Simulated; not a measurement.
# Relaxation around an O vacancy in SrO

An O vacancy in SrO, a crystal with space group Fm3̄m: neutral, in a supercell of 53 atoms. The atoms were relaxed with r²SCAN.

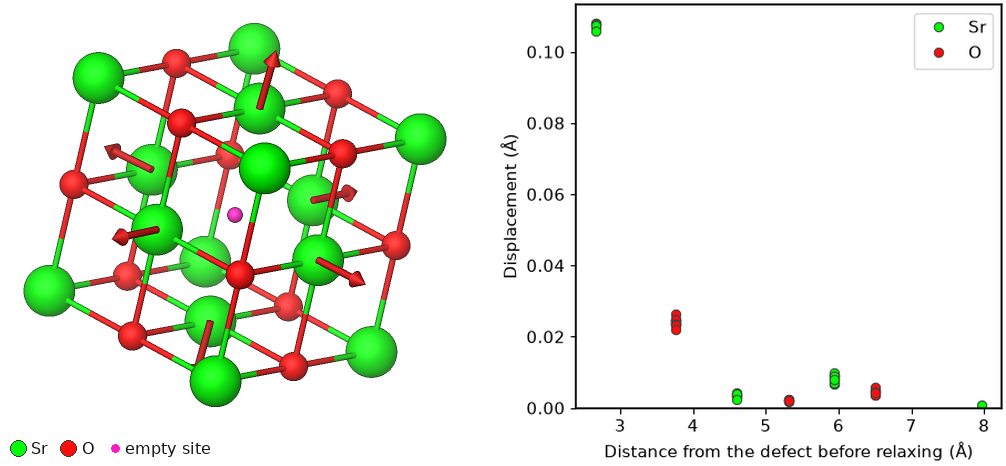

Left: the surroundings of the defect before relaxing, with arrows 14 times as long as the displacements. Right: how far each atom moves.

The nearest neighbours of the empty site are six Sr. Their distance from it grows from 2.66 to 2.76 Å on average. The largest displacement is 0.11 Å; beyond 5.6 Å, half the shortest distance between a defect and its periodic image, no atom moves by more than 0.01 Å.

The run (relaxation of atoms, r2SCAN, Sr27O26, 53 atoms, k-mesh 1×1×1, cutoff 500 eV) took 1.9 min on 4 threads of Arm Neoverse V2, shared host.
